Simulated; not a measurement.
# Where Li_Al puts its levels in the gap of Al2O3 (R-3c)

Wanted: the transition levels of a substitutional impurity in Al2O3 (R-3c), from a cell of 80 host atoms with 1 Al taken out and 1 Li put in.

Method: place-levels on PBEsol runs: charge-transition levels and formation energies with image-charge correction and potential alignment at the atomic sites; PAW set soft_1.

**Measured values to reproduce.**

“Multi-petahertz electron interference in Cr:Al2O3 solid-state material” (2018, pmc:5906618) quotes from earlier work for Al2O3, alpha (corundum) (high-purity reference sample): band gap (optical band gap of host from absorption) 8.7 eV [literature value quoted for a high-purity sample; optical absorption edge, temperature …].

### 1. Starting point

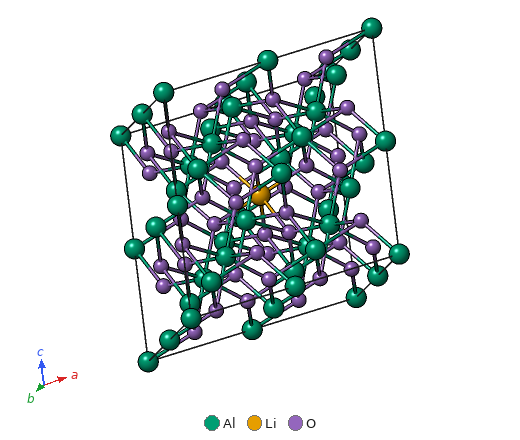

Start, viewed slightly off an axis; aluminium teal, lithium orange, oxygen purple. Bonds to atoms that aren't drawn are left out. Some periodic images of atoms are drawn too.

The cell holds 80 atoms: 31 Al, 1 Li and 48 O. Cell: a = 10.278 Å, b = 10.278 Å, c = 10.278 Å, α = 55.3°, β = 55.3°, γ = 55.3°. It derives from Al2O3 (space group R-3c). Nearest the centre at fractional (0.426, 0.426, 0.426): Li2 at 0.00 Å, O49 at 1.86 Å, O20 at 1.86 Å, O26 at 1.86 Å, O47 at 1.97 Å, O25 at 1.97 Å, O18 at 1.97 Å, Al1 at 2.66 Å.

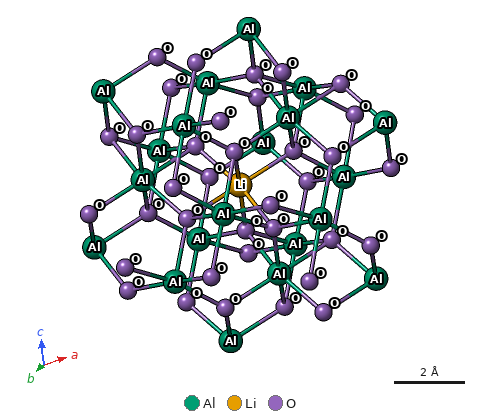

The atoms within 5 Å of the centre.

Structure file:

```xyz
80
Lattice="4.7733 2.7559 8.6752 -4.7733 2.7559 8.6752 0.0000 -5.5117 8.6752" Properties=species:S:1:pos:R:3 pbc="T T T"
Al    0.0000    0.0000    8.4317
Li    0.0000    0.0000   11.0876
Al    0.0000    0.0000    1.9253
Al    0.0000    0.0000    4.5811
O     0.9268   -1.3779    5.4220
O     1.6567    0.1137    7.5908
O    -1.6567   -0.1137    5.4220
O     0.7299    1.4916    5.4220
O    -0.7299   -1.4916    7.5908
O    -0.9268    1.3779    7.5908
Al    0.0000   -2.7559   12.7694
Al    0.0000   -2.7559   15.4252
Al    0.0000   -2.7559    6.2629
Al    0.0000   -2.7559    8.9188
O     0.9268   -4.1338    9.7597
O     1.6567   -2.6422   11.9285
O    -1.6567   -2.8696    9.7597
O     0.7299   -1.2642    9.7597
O    -0.7299   -4.2475   11.9285
O    -0.9268   -1.3779   11.9285
Al   -2.3867    1.3779   12.7694
Al   -2.3867    1.3779   15.4252
Al   -2.3867    1.3779    6.2629
Al   -2.3867    1.3779    8.9188
O    -1.4598    0.0000    9.7597
O    -0.7299    1.4916   11.9285
O    -4.0434    1.2642    9.7597
O    -1.6567    2.8696    9.7597
O    -3.1166   -0.1137   11.9285
O    -3.3135    2.7559   11.9285
Al   -2.3867   -1.3779   17.1070
Al   -2.3867   -1.3779   19.7628
Al   -2.3867   -1.3779   10.6005
Al   -2.3867   -1.3779   13.2564
O    -1.4598   -2.7559   14.0973
O    -0.7299   -1.2642   16.2661
O    -4.0434   -1.4916   14.0973
O    -1.6567    0.1137   14.0973
O    -3.1166   -2.8696   16.2661
O    -3.3135    0.0000   16.2661
Al    2.3867    1.3779   12.7694
Al    2.3867    1.3779   15.4252
Al    2.3867    1.3779    6.2629
Al    2.3867    1.3779    8.9188
O     3.3135    0.0000    9.7597
O     4.0434    1.4916   11.9285
O     0.7299    1.2642    9.7597
O     3.1166    2.8696    9.7597
O     1.6567   -0.1137   11.9285
O     1.4598    2.7559   11.9285
Al    2.3867   -1.3779   17.1070
Al    2.3867   -1.3779   19.7628
Al    2.3867   -1.3779   10.6005
Al    2.3867   -1.3779   13.2564
O     3.3135   -2.7559   14.0973
O     4.0434   -1.2642   16.2661
O     0.7299   -1.4916   14.0973
O     3.1166    0.1137   14.0973
O     1.6567   -2.8696   16.2661
O     1.4598    0.0000   16.2661
Al    0.0000    2.7559   17.1070
Al    0.0000    2.7559   19.7628
Al    0.0000    2.7559   10.6005
Al    0.0000    2.7559   13.2564
O     0.9268    1.3779   14.0973
O     1.6567    2.8696   16.2661
O    -1.6567    2.6422   14.0973
O     0.7299    4.2475   14.0973
O    -0.7299    1.2642   16.2661
O    -0.9268    4.1338   16.2661
Al    0.0000    0.0000   21.4446
Al    0.0000    0.0000   24.1004
Al    0.0000    0.0000   14.9382
Al    0.0000    0.0000   17.5940
O     0.9268   -1.3779   18.4349
O     1.6567    0.1137   20.6037
O    -1.6567   -0.1137   18.4349
O     0.7299    1.4916   18.4349
O    -0.7299   -1.4916   20.6037
O    -0.9268    1.3779   20.6037
```

The host's dielectric constants go in as inputs: (3.29, 3.29, 3.26) for the electrons alone, (9.66, 9.66, 11.75) with the ions, from a response run on this crystal (DFPT, PBEsol) at that run's own cell.

The cell's shortest repeat is 9.5 Å.

### 2. Charge states

Levels follow from differences of total energies between charge states, each relaxed by itself.

Random displacements of about 0.05 Å break the site symmetry at the start, so that the relaxation can reach a distorted minimum if there is one. Forces are taken at one point at (¼, ¼, ¼). The cell holds 2 electrons more than the neutral one, with a uniform background that keeps it neutral on the whole.

The sampling was tested on the host first: at the k-points planned (1x1x1 shifted 0.25 0.25 0.25) its energy lies 0.004 eV an atom from the dense-mesh value, under the bound of 0.02 eV set for this test; that bounds the host's error, not the defect's.

One state's input; the others differ in charge, spin, start and seed, and in occupations where the table says so.

qm2.relax/input.yaml

```yaml
crystal:
  lattice:
    - [2.38665266, 1.37793456, 4.33762254]
    - [-2.38665266, 1.37793456, 4.33762254]
    - [0.0, -2.75586912, 4.33762254]
  atoms:
    - { symbol: Al, position: [0.6479532, 0.6479532, 0.6479532] }
    - { symbol: Al, position: [0.8520468, 0.8520468, 0.8520468] }
    - { symbol: Al, position: [0.1479532, 0.1479532, 0.1479532] }
    - { symbol: Al, position: [0.3520468, 0.3520468, 0.3520468] }
    - { symbol: O, position: [0.44416831, 0.05583169, 0.75] }
    - { symbol: O, position: [0.94416831, 0.25, 0.55583169] }
    - { symbol: O, position: [0.05583169, 0.75, 0.44416831] }
    - { symbol: O, position: [0.75, 0.44416831, 0.05583169] }
    - { symbol: O, position: [0.25, 0.55583169, 0.94416831] }
    - { symbol: O, position: [0.55583169, 0.94416831, 0.25] }
  supercell: [2, 2, 2]
  defects: [{ substitution: { at: 1, symbol: Li } }]
total_charge: -2
basis:
  ecutwfc: 420
  xc_grid: 2
hamiltonian:
  xc: pbesol
  pseudopotentials: { kind: paw, paw: { folder: soft_1 }, xc_functional: pbe }
kpoints:
  mp_grid: { grid: [1, 1, 1], shift: [0.25, 0.25, 0.25] }
scf:
  occupations: { method: fixed }
  max_iter: 60
output:
  forces: true
  charged_corrections: { epsilon: [3.29, 3.29, 3.26], static_epsilon: [9.66, 9.66, 11.75] }
relax:
  f_tol: 0.02
  max_steps: 80
  random_displacement: { amplitude: 0.05, seed: 9409 }
checkpoint:
  write: "../qm2.relax.run"
  compress: false
  write_wavefunctions: true
  write_every: 100000
```

Launch:

```bash
> dft run input.yaml --threads 4 --pin off --max-ram 7536MiB --backend cpu --events-out ev --progress --plain --runs-dir out
```

Defect states can disperse in a cell of this size, so the energy is taken again at a 2×2×2 shifted mesh, on the relaxed structure.

The run of this state that the levels use, under PBEsol:

qm2.point/input.yaml

```yaml
crystal:
  checkpoint: "../qm2.relax.run"
  host: checkpoint
total_charge: -2
basis:
  ecutwfc: 420
  xc_grid: 2
hamiltonian:
  xc: pbesol
  pseudopotentials: { kind: paw, paw: { folder: soft_1 }, xc_functional: pbe }
kpoints:
  mp_grid: { grid: [2, 2, 2], shift: [0.5, 0.5, 0.5] }
scf:
  occupations: { method: fermi_dirac, width: 0.01 }
  max_iter: 60
output:
  forces: true
  eigenvalues: true
  charged_corrections:
    epsilon: [3.29, 3.29, 3.26]
    static_epsilon: [9.66, 9.66, 11.75]
    defect_position: [0.426023, 0.426023, 0.426023]
  eigenstates: { localisation: true }
  populations: true
checkpoint:
  read: "../qm2.relax.run"
  write: "../qm2.point.run"
  compress: false
  write_wavefunctions: false
  write_every: 100000
```

Relaxations under PBEsol at one point at (¼, ¼, ¼); times on 4 threads of Arm Neoverse V1, shared host:

```
charge  moment (μB)  occupations        outcome  steps  largest displacement against the far atoms (Å)     time
    −2            0        fixed      converged      7                                            0.16     61 s
    −1            1        fixed      converged      7                                            0.12  3.5 min
     0            0        fixed  not converged      -                                               -     33 s
     0            0  fermi-dirac      converged      5                                            0.13     58 s
     0            2        fixed      converged      8                                            0.13  3.8 min
    +1            1        fixed      converged      9                                            0.14  5.5 min
    +1            3        fixed      converged     10                                            0.14  4.3 min
```

Single points under PBEsol at a 2×2×2 shifted mesh; times on 4 threads of Arm Neoverse V1, shared host:

```
charge  moment (μB)  occupations    outcome     time
    −2            0  fermi-dirac  converged     65 s
    −1            1  fermi-dirac  converged  3.1 min
     0            0  fermi-dirac  converged     79 s
     0            2  fermi-dirac  converged    3 min
    +1            1  fermi-dirac  converged  4.2 min
    +1            3  fermi-dirac  converged  3.1 min
```

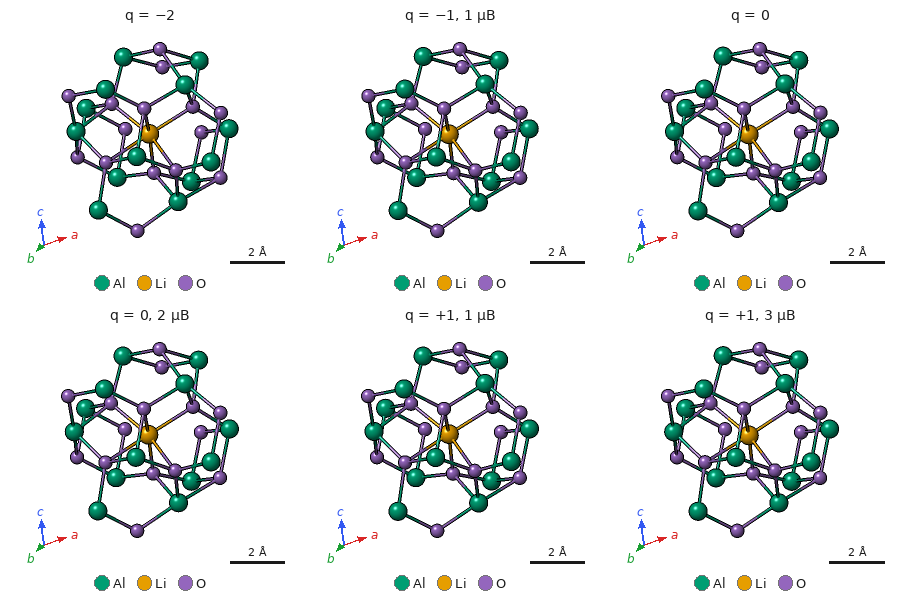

The structures near the centre after relaxation with PBEsol, by charge.

Distances (Å) from Li2 to the nearest atoms after relaxation with PBEsol:

```
charge  moment (μB)      1.      2.      3.      4.      5.      6.
    −2            0  O 1.91  O 1.91  O 1.91  O 2.18  O 2.18  O 2.18
    −1            1  O 1.93  O 1.93  O 1.93  O 2.15  O 2.15  O 2.15
     0            0  O 1.94  O 1.94  O 1.94  O 2.14  O 2.14  O 2.14
     0            2  O 1.96  O 1.96  O 1.96  O 2.11  O 2.11  O 2.11
    +1            1  O 1.92  O 1.94  O 1.97  O 2.14  O 2.14  O 2.17
    +1            3  O 1.94  O 1.96  O 1.99  O 2.08  O 2.13  O 2.14
```

(Part 1 of 2 ends here.)

[Logs are printed without paths, hosts, clocks, repeated set-up lines and the standing remarks that a program may print on its own settings, such as how far it seeks lower states.]

[Hosts, paths, dates, database ids (printed as entryN), source tags and the programs' standing remarks are cut or masked in the printed files.]

[Where a table of states has a column of steps, it counts the stored structures, which are thinned; the runs took as many ionic steps or more.]

[A defect's name tells the site on which it was built; relaxed atoms can leave that site.]

[For some hosts the program warned that the k-mesh of the response run may be too coarse for force constants and the static dielectric constant; such warnings are not shown here.]
